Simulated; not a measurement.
## CdS (Hawleyite): pressure against volume, fitted and tested on a withheld row

System: CdS (Hawleyite), 1 Cd and 1 S in the cell, space group F-43m. From the study “CdS (Hawleyite): band edges against volume”.

Method: DFT LDA, scalar-relativistic, plane waves, PAW. Settings shared by all rows: cutoff 420 eV, 8×8×8 k-mesh, Gaussian occupations, smearing width 0.02 eV. A parabola through the 4 points from -3.5 to 4.9 GPa with the conduction minimum at Γ gives a gap of 0.95 eV and a slope of 31 meV/GPa at zero pressure. Semilocal functionals usually give gaps that are too small, and light masses that are too light along with them. Spin–orbit coupling is left out, which can shift and split bands of the heavier elements.

Each row is one run; the cell is scaled evenly and the fractional positions agree within 0.0002.

Computed values, one withheld (times on 4 threads of Arm Neoverse V2, shared host):

```tsv
volume (Å³/atom)	pressure (GPa)	time
20.268	16.07	0.53 s
21.46	?	0.59 s
22.414	4.86	0.56 s
23.129	2.23	0.56 s
24.56	-1.88	0.65 s
25.275	-3.47	0.6 s
```

**Question.** What pressure should the row at volume = 21.46 Å³/atom hold? Fit a suitable law to the other rows.

**Law.** The bulk modulus is B = −dP/d ln V, and it changes with volume, so the pressure is fitted as a parabola in u = ln(V/23.129). In symbols, P = c0 + c1 u + c2 u², with pressure in GPa.

**Fit.** Least squares on 5 rows gives c0 = 2.2052, c1 = -80.1703 and c2 = 187.521.

```tsv
volume (Å³/atom)	u	computed	fit	computed − fit
20.268	-0.13204	16.07	16.061	0.009
22.414	-0.031401	4.86	4.908	-0.048
23.129	0	2.23	2.205	0.025
24.56	0.060032	-1.88	-1.932	0.052
25.275	0.088729	-3.47	-3.432	-0.038
```

At V = 23.129, where u = 0, the slope gives B = −dP/d ln V = 80.2 GPa. The fit crosses zero pressure at u = 0.0295, V = 23.82 Å³/atom.

**Prediction.** At volume = 21.46 Å³/atom, u = -0.074897, so the law predicts 9.262 GPa. The computed value is 9.14 GPa, 0.122 below the prediction (1.3 % of it). The row lies between fitted rows, so this is an interpolation. The miss is 3.2 times the rms residual of the fit, 0.038.

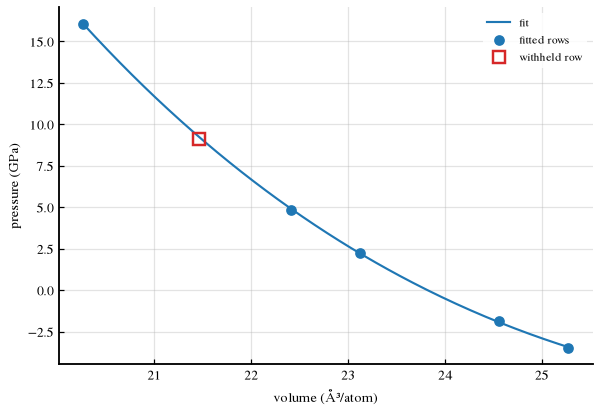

The rows, the fitted law and the withheld row.

[Launcher and loader lines and one remark on files are left out of these logs.]

[Logs are printed without paths, hosts, clocks, repeated set-up lines and the standing remarks that a program may print on its own settings, such as how far it seeks lower states.]

[Hosts, paths, dates, database ids (printed as entryN), source tags and the programs' standing remarks are cut or masked in the printed files.]
